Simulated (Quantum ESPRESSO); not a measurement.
# Angle-resolved view of the (110) face of bcc Cs (4-atom slab), part 4 of 5

How far below the vacuum do the levels of the (110) face of bcc Cs (4-atom slab) lie, and where along the normal do they sit? Spin–orbit coupling is left out of the bands unless a step names it.

Quantum ESPRESSO 7.5; DFT, PBEsol, plane waves, ultrasoft GBRV pseudopotentials, scalar-relativistic.

So far: The starting structure; Relaxation; Self-consistent run; Planar potential and vacuum level; Projected DOS and spectra.

## Step 5: Projected DOS and spectra (continued)

Sums over each group's atoms; left-over states aren't shared out by site. Site centres, by row:

```
       group  element  shell  occupied states  centre of occupied part (eV)  centre up to the window's top (eV)
     layer 1       Cs     5s            1.928                        -24.03                              -24.03
     layer 1       Cs     6s           0.5674                        -1.503                             0.03955
     layer 1       Cs     5p            5.776                        -10.81                              -10.81
     layer 1       Cs     6p           0.4735                        -4.829                               0.243
     layer 1       Cs     5d           0.2301                        -6.568                               1.596
     layer 2       Cs     5s            1.908                        -23.82                              -23.82
     layer 2       Cs     6s           0.4891                        -1.947                             -0.2373
     layer 2       Cs     5p            5.708                         -10.6                               -10.6
     layer 2       Cs     6p           0.5665                        -5.294                             -0.7091
     layer 2       Cs     5d            0.323                        -5.944                               1.352
     layer 3       Cs     5s            1.908                        -23.82                              -23.82
     layer 3       Cs     6s           0.4891                        -1.947                             -0.2373
     layer 3       Cs     5p            5.708                         -10.6                               -10.6
     layer 3       Cs     6p           0.5665                        -5.294                             -0.7091
     layer 3       Cs     5d            0.323                        -5.944                               1.352
other layers       Cs     5s            1.928                        -24.03                              -24.03
other layers       Cs     6s           0.5674                        -1.503                             0.03955
other layers       Cs     5p            5.776                        -10.81                              -10.81
other layers       Cs     6p           0.4735                        -4.829                               0.243
other layers       Cs     5d           0.2301                        -6.568                               1.596
```

Window up to 3.1 eV. Shell moments, by row:

```
element  shell  occupied states an atom  centre of occupied part (eV)  rms width of occupied part (eV)  centre up to the window's top (eV)  rms width up to the window's top (eV)
     Cs     5s                    1.918                        -23.93                           0.1507                              -23.93                                 0.1507
     Cs     6s                   0.5283                        -1.709                            4.063                            -0.08347                                  3.424
     Cs     5p                    5.742                        -10.71                           0.1819                              -10.71                                 0.1819
     Cs     6p                     0.52                        -5.082                             7.03                             -0.1655                                  4.483
     Cs     5d                   0.2765                        -6.204                            7.677                               1.486                                   2.49
```

The spectra weight each projected shell by its atomic cross section (Dirac–Hartree–Slater) and angular factor, for unpolarised light with the analyser at 54.7° from the beam. Broadening, on top of any smearing of the DOS itself: a Gaussian of 0.3 eV and a Lorentzian of 0.2 eV plus 0.03 times the binding energy (full widths), Fermi edge at 77 K. Each atom is damped by exp[−depth/(λ cos θ)], θ = 0° from the normal, λ from the universal curve. Curves are cut 10 eV under the photon energy, above any shell that the free atom's threshold puts out of reach, or at the lower edge of the window: 11.2 eV at 21.2 eV, 24.5 eV at 40.8 eV, 24.5 eV at 600 eV, 24.5 eV at 1486.7 eV and 24.5 eV at 5414.7 eV. Dipole terms alone, which is rough above 3 keV; no background, satellites or final-state effects.

How the area divides among the shells (%):

```
shell  21.2 eV  40.8 eV  600 eV  1486.7 eV  5414.7 eV
Cs 5s      0.0      3.2    22.4       21.8       27.6
Cs 5p     99.2     95.0    76.2       77.1       71.5
```

At the Fermi level the DOS is 5.22 states/eV a cell, and on the broadened curves Cs 5d holds 35 % of the total there.

## Step 6: Bands by layer

The bands are solved at chosen points on the fixed potential, and their plane-wave coefficients give each state's share by layer.

Contents of bands.in:

```
&control
  calculation = 'bands'
  prefix = 'pes'
  outdir = './tmp'
  pseudo_dir = './pp'
  verbosity = 'high'
/
&system
  ibrav = 0
  nat = 4
  ntyp = 1
  ecutwfc = 40.0
  ecutrho = 200.0
  occupations = 'smearing'
  nbnd = 40
  smearing = 'fd'
  degauss = 0.00367
/
&electrons
  conv_thr = 2.4e-08
  mixing_beta = 0.3
  electron_maxstep = 120
  mixing_mode = 'local-TF'
  diago_full_acc = .true.
/
ATOMIC_SPECIES
Cs 132.9055 cs_pbesol_v1.uspp.F.UPF
CELL_PARAMETERS angstrom
 5.254176160 0.000000000 0.000000000
 -7.005566460 4.953684570 0.000000000
 0.000000000 0.000000000 25.870050210
ATOMIC_POSITIONS crystal
Cs 0.000000000 0.000000000 0.748744220
Cs -0.000000200 0.500000000 0.582914740
Cs 0.000000000 0.000000000 0.417085280
Cs -0.000000200 0.500000000 0.251255800
K_POINTS crystal
40
 0.50000000 0.00000000 0.00000000 1
 0.45833333 0.00000000 0.00000000 1
 0.41666667 0.00000000 0.00000000 1
 0.37500000 0.00000000 0.00000000 1
 0.33333333 0.00000000 0.00000000 1
 0.29166667 0.00000000 0.00000000 1
 ! [... 32 more points ...]
 0.05000000 0.05000000 0.00000000 1
 0.02500000 0.02500000 0.00000000 1
```

Started as:

```
$ OMP_NUM_THREADS=1 mpirun -n 4 pw.x -nk 4 -in bands.in > bands.out
```

The program printed:

```text
[banner, memory and clock lines left out]
Program PWSCF v.7.5 starts

          URL

     Atomic positions and unit cell read from directory:
     ./tmp/pes.save/

     Message from routine setup:
     using ibrav=0 with symmetry is DISCOURAGED, use correct ibrav instead

     G-vector sticks info

     bravais-lattice index     =            0
     lattice parameter (alat)  =       9.9290  a.u.
     unit-cell volume          =    4543.8800 (a.u.)^3
     number of atoms/cell      =            4
     number of atomic types    =            1
     number of electrons       =        36.00
     number of Kohn-Sham states=           40
     kinetic-energy cutoff     =      40.0000  Ry
     charge density cutoff     =     200.0000  Ry
     Exchange-correlation= SLA  PW   PSX  PSC
                           (   1   4  10   8   0   0   0)

     celldm(1)=   9.928954  celldm(2)=   0.000000  celldm(3)=   0.000000
     celldm(4)=   0.000000  celldm(5)=   0.000000  celldm(6)=   0.000000

     crystal axes: (cart. coord. in units of alat)
               a(1) = (   1.000000   0.000000   0.000000 )
               a(2) = (  -1.333333   0.942809   0.000000 )
               a(3) = (   0.000000   0.000000   4.923712 )

     reciprocal axes: (cart. coord. in units 2 pi/alat)
               b(1) = (  1.000000  1.414213 -0.000000 )
               b(2) = (  0.000000  1.060660  0.000000 )
               b(3) = (  0.000000 -0.000000  0.203099 )

     PseudoPot. # 1 for Cs read from file:
     ./pp/cs_pbesol_v1.uspp.F.UPF
     Pseudo is Ultrasoft + core correction, Zval =  9.0
     Generated by new atomic code, or converted to UPF format
     Using radial grid of  905 points,  6 beta functions with:
                l(1) =   0
                l(2) =   0
                l(3) =   1
                l(4) =   1
                l(5) =   2
                l(6) =   2
     Q(r) pseudized with  6 coefficients,  rinner =    1.500   1.500   1.500
                                                       1.500   1.500

     atomic species   valence    mass     pseudopotential
     Cs                9.00   132.90550     Cs( 1.00)

      4 Sym. Ops., with inversion, found ( 2 have fractional translation)

                                    s                        frac. trans.

      isym =  1     identity

 cryst.   s( 1) = (     1          0          0      )
                  (     0          1          0      )
                  (     0          0          1      )

 cart.    s( 1) = (  1.0000000  0.0000000  0.0000000 )
                  (  0.0000000  1.0000000  0.0000000 )
                  (  0.0000000  0.0000000  1.0000000 )

      isym =  2     180 deg rotation - cart. axis [0,0,1]

 cryst.   s( 2) = (    -1          0          0      )
                  (     0         -1          0      )
                  (     0          0          1      )

 cart.    s( 2) = ( -1.0000000 -0.0000000  0.0000000 )
                  (  0.0000000 -1.0000000  0.0000000 )
                  (  0.0000000  0.0000000  1.0000000 )

      isym =  3     inversion

 cryst.   s( 3) = (    -1          0          0      )    f =(  0.0000002 )
                  (     0         -1          0      )       ( -0.5000000 )
                  (     0          0         -1      )       ( -0.0000000 )

 cart.    s( 3) = ( -1.0000000 -0.0000000  0.0000000 )    f =(  0.6666667 )
                  (  0.0000000 -1.0000000  0.0000000 )       ( -0.4714045 )
                  (  0.0000000  0.0000000 -1.0000000 )       ( -0.0000001 )

      isym =  4     inv. 180 deg rotation - cart. axis [0,0,1]

 cryst.   s( 4) = (     1          0          0      )    f =( -0.0000002 )
                  (     0          1          0      )       (  0.5000000 )
                  (     0          0         -1      )       ( -0.0000000 )

 cart.    s( 4) = (  1.0000000  0.0000000  0.0000000 )    f =( -0.6666667 )
                  (  0.0000000  1.0000000  0.0000000 )       (  0.4714045 )
                  (  0.0000000  0.0000000 -1.0000000 )       ( -0.0000001 )

   Cartesian axes

     site n.     atom                  positions (alat units)
         1        Cs     tau(   1) = (   0.0000000   0.0000000   3.6866009  )
         2        Cs     tau(   2) = (  -0.6666667   0.4714045   2.8701043  )
         3        Cs     tau(   3) = (   0.0000000   0.0000000   2.0536078  )
         4        Cs     tau(   4) = (  -0.6666667   0.4714045   1.2371112  )

   Crystallographic axes

     site n.     atom                  positions (cryst. coord.)
         1        Cs     tau(   1) = (  0.0000000  0.0000000  0.7487442  )
         2        Cs     tau(   2) = ( -0.0000002  0.5000000  0.5829147  )
         3        Cs     tau(   3) = (  0.0000000  0.0000000  0.4170853  )
         4        Cs     tau(   4) = ( -0.0000002  0.5000000  0.2512558  )

     number of k points=    40  Fermi-Dirac smearing, width (Ry)=  0.0037
                       cart. coord. in units 2pi/alat
        k(    1) = (   0.5000000   0.7071066   0.0000000), wk =   0.0500000
        k(    2) = (   0.4583333   0.6481811   0.0000000), wk =   0.0500000
        k(    3) = (   0.4166667   0.5892555   0.0000000), wk =   0.0500000
        k(    4) = (   0.3750000   0.5303300   0.0000000), wk =   0.0500000
        k(    5) = (   0.3333333   0.4714044   0.0000000), wk =   0.0500000
        k(    6) = (   0.2916667   0.4124789   0.0000000), wk =   0.0500000
        k(    7) = (   0.2500000   0.3535533   0.0000000), wk =   0.0500000
        k(    8) = (   0.2083333   0.2946278   0.0000000), wk =   0.0500000
        k(    9) = (   0.1666667   0.2357022   0.0000000), wk =   0.0500000
        k(   10) = (   0.1250000   0.1767767   0.0000000), wk =   0.0500000
        k(   11) = (   0.0833333   0.1178511   0.0000000), wk =   0.0500000
        k(   12) = (   0.0416667   0.0589256   0.0000000), wk =   0.0500000
        k(   13) = (   0.0000000   0.0000000   0.0000000), wk =   0.0500000
        k(   14) = (   0.0000000   0.0662913   0.0000000), wk =   0.0500000
        k(   15) = (   0.0000000   0.1325825   0.0000000), wk =   0.0500000
        k(   16) = (   0.0000000   0.1988738   0.0000000), wk =   0.0500000
[...]
cryst. coord.
[...]
k(   33) = (   0.2000000   0.2000000   0.0000000), wk =   0.0500000
        k(   34) = (   0.1750000   0.1750000   0.0000000), wk =   0.0500000
        k(   35) = (   0.1500000   0.1500000   0.0000000), wk =   0.0500000
        k(   36) = (   0.1250000   0.1250000   0.0000000), wk =   0.0500000
        k(   37) = (   0.1000000   0.1000000   0.0000000), wk =   0.0500000
        k(   38) = (   0.0750000   0.0750000   0.0000000), wk =   0.0500000
        k(   39) = (   0.0500000   0.0500000   0.0000000), wk =   0.0500000
        k(   40) = (   0.0250000   0.0250000   0.0000000), wk =   0.0500000

     Dense  grid:   217213 G-vectors     FFT dimensions: (  45,  80, 225)

     Smooth grid:   155099 G-vectors     FFT dimensions: (  40,  72, 200)

     Dynamical RAM for                 wfc:      11.85 MB

     Dynamical RAM for     wfc (w. buffer):      11.85 MB

     Dynamical RAM for           str. fact:       3.31 MB

     Dynamical RAM for           local pot:       0.00 MB

     Dynamical RAM for          nlocal pot:      21.33 MB

     Dynamical RAM for                qrad:       1.14 MB

     Dynamical RAM for          rho,v,vnew:      28.48 MB

     Dynamical RAM for           G-vectors:      13.61 MB

     Dynamical RAM for          h,s,v(r/c):       0.29 MB

     Dynamical RAM for          <psi|beta>:       0.04 MB

     Dynamical RAM for                 psi:      23.70 MB

     Dynamical RAM for                hpsi:      23.70 MB

     Dynamical RAM for                spsi:      23.70 MB

     Dynamical RAM for      wfcinit/wfcrot:      23.73 MB

     Dynamical RAM for           addusdens:     159.92 MB

     The potential is recalculated from file :
     ./tmp/pes.save/charge-density

     negative rho (up, down):  1.812E-06 0.000E+00
     Starting wfcs are   52 randomized atomic wfcs

     Band Structure Calculation
     Davidson diagonalization with overlap

     Computing kpt #:     1  of    10 on this pool

     Computing kpt #:     2  of    10 on this pool

     Computing kpt #:     3  of    10 on this pool

     Computing kpt #:     4  of    10 on this pool

     Computing kpt #:     5  of    10 on this pool

     Computing kpt #:     6  of    10 on this pool

     Computing kpt #:     7  of    10 on this pool

     Computing kpt #:     8  of    10 on this pool

     Computing kpt #:     9  of    10 on this pool

     Computing kpt #:    10  of    10 on this pool

     ethr =  6.67E-11,  avg # of iterations = 92.2

     End of band structure calculation

          k = 0.5000 0.7071 0.0000 ( 19512 PWs)   bands (ev):

   -23.1538 -23.1537 -22.9420 -22.9390  -9.9924  -9.9924  -9.9457  -9.9451
    -9.9350  -9.9349  -9.8020  -9.7800  -9.7549  -9.7355  -9.7260  -9.6820
     1.0070   1.2842   1.5324   1.5397   1.5491   1.5990   1.7217   2.2758
     2.2859   2.6234   2.9136   2.9159   3.0760   3.3610   3.4083   3.6683
     3.7151   4.0124   4.0776   4.2021   4.2216   4.5772   4.5917   5.0378

          k = 0.4583 0.6482 0.0000 ( 19498 PWs)   bands (ev):

   -23.1538 -23.1538 -22.9420 -22.9391  -9.9901  -9.9900  -9.9458  -9.9454
    -9.9358  -9.9358  -9.7995  -9.7778  -9.7556  -9.7391  -9.7227  -9.6828
     1.0496   1.3250   1.5538   1.5550   1.5689   1.6116   1.7248   2.2835
     2.2932   2.5250   2.6243   2.9318   3.0931   3.2639   3.6106   3.6998
     3.7240   3.9428   4.0699   4.1735   4.1746   4.5712   4.5949   5.0095

          k = 0.4167 0.5893 0.0000 ( 19462 PWs)   bands (ev):

   -23.1541 -23.1541 -22.9421 -22.9396  -9.9834  -9.9833  -9.9463  -9.9463
    -9.9380  -9.9378  -9.7923  -9.7717  -9.7574  -9.7450  -9.7171  -9.6850
     1.1735   1.4398   1.5452   1.6166   1.6320   1.6478   1.7348   2.3081
     2.3082   2.3165   2.3386   2.6740   2.9821   3.2504   3.5775   3.7907
     3.8625   3.8824   4.0525   4.0769   4.2105   4.5309   4.6517   4.9205

          k = 0.3750 0.5303 0.0000 ( 19446 PWs)   bands (ev):

   -23.1545 -23.1545 -22.9423 -22.9403  -9.9727  -9.9726  -9.9477  -9.9472
[...]
k = 0.3333 0.4714 0.0000 ( 19440 PWs)   bands (ev):

[...]
k = 0.2917 0.4125 0.0000 ( 19416 PWs)   bands (ev):

[...]
k = 0.2500 0.3536 0.0000 ( 19394 PWs)   bands (ev):

[...]
k = 0.2083 0.2946 0.0000 ( 19395 PWs)   bands (ev):

[...]
k = 0.1667 0.2357 0.0000 ( 19391 PWs)   bands (ev):

[...]
k = 0.1250 0.1768 0.0000 ( 19407 PWs)   bands (ev):

[...]
k = 0.0833 0.1179 0.0000 ( 19377 PWs)   bands (ev):

[...]
k = 0.0417 0.0589 0.0000 ( 19351 PWs)   bands (ev):

[...]
k = 0.0000 0.0000 0.0000 ( 19317 PWs)   bands (ev):

[...]
k = 0.0000 0.0663 0.0000 ( 19341 PWs)   bands (ev):

[...]
k = 0.0000 0.1326 0.0000 ( 19360 PWs)   bands (ev):

[...]
k = 0.0000 0.1989 0.0000 ( 19391 PWs)   bands (ev):

[...]
k = 0.2000 0.4950 0.0000 ( 19407 PWs)   bands (ev):

[...]
k = 0.1750 0.4331 0.0000 ( 19397 PWs)   bands (ev):

[...]
k = 0.1500 0.3712 0.0000 ( 19404 PWs)   bands (ev):

[...]
k = 0.1250 0.3094 0.0000 ( 19401 PWs)   bands (ev):

[...]
k = 0.1000 0.2475 0.0000 ( 19395 PWs)   bands (ev):

[...]
k = 0.0750 0.1856 0.0000 ( 19381 PWs)   bands (ev):

[...]
k = 0.0500 0.1237 0.0000 ( 19359 PWs)   bands (ev):

[...]
-0.5997  -0.3027   0.1788   0.7287   1.6278   1.8639   2.1817   2.4220
     2.5358   2.7153   2.7941   3.0203   3.1248   3.4351   3.4689   3.9288
     3.9850   4.0670   4.1380   4.1393   4.1868   4.2836   4.4103   4.4649

          k = 0.0250 0.0619 0.0000 ( 19346 PWs)   bands (ev):

   -23.1604 -23.1604 -22.9491 -22.9453  -9.9698  -9.9683  -9.8834  -9.8834
    -9.8645  -9.8645  -9.7646  -9.7036  -9.6884  -9.6760  -9.6632  -9.6627
    -0.6991  -0.3985   0.0850   0.6312   1.5966   1.8281   2.1684   2.5179
     2.6358   2.7321   2.8994   3.0574   3.2194   3.4122   3.4858   3.8577
     4.0026   4.0971   4.1176   4.1568   4.1926   4.2617   4.3814   4.4251

     XML data file, pseudopotentials, collected wavefunctions

                                        0.00s GPU  (     853 calls)
```

Elapsed: 7.6 min, on 4 MPI ranks of Arm Neoverse V1, shared host.

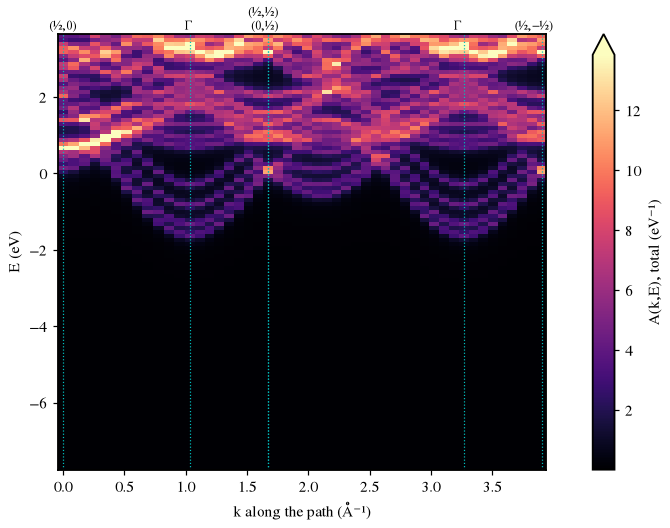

A(k,E), total over k along the path and E. Zero: Fermi level.

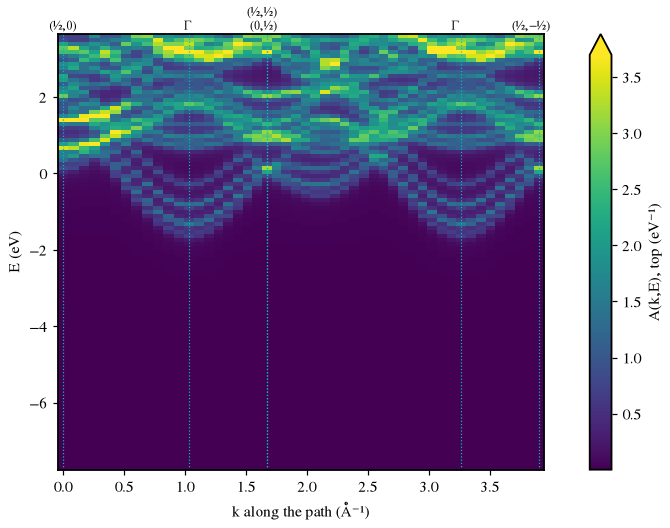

A(k,E), top over k along the path and E. Zero: Fermi level.

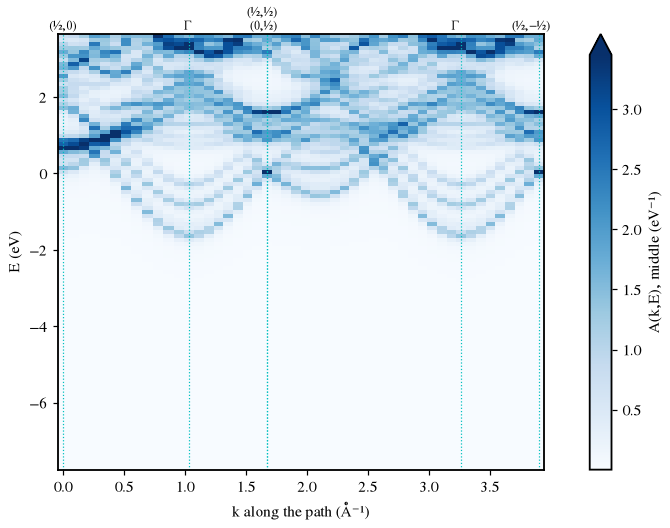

A(k,E), middle over k along the path and E. Zero: Fermi level.

[end of part 4 of 5]

[Logs are printed without paths, hosts, clocks, repeated set-up lines and the standing remarks that a program may print on its own settings, such as how far it seeks lower states.]

[Hosts, paths, dates, database ids (printed as entryN), source tags and the programs' standing remarks are cut or masked in the printed files.]

[Maps of the electrostatic potential energy from the unnamed code leave out the sawtooth potential of an applied field or a dipole correction, so their vacuum need not be flat; work functions include it.]
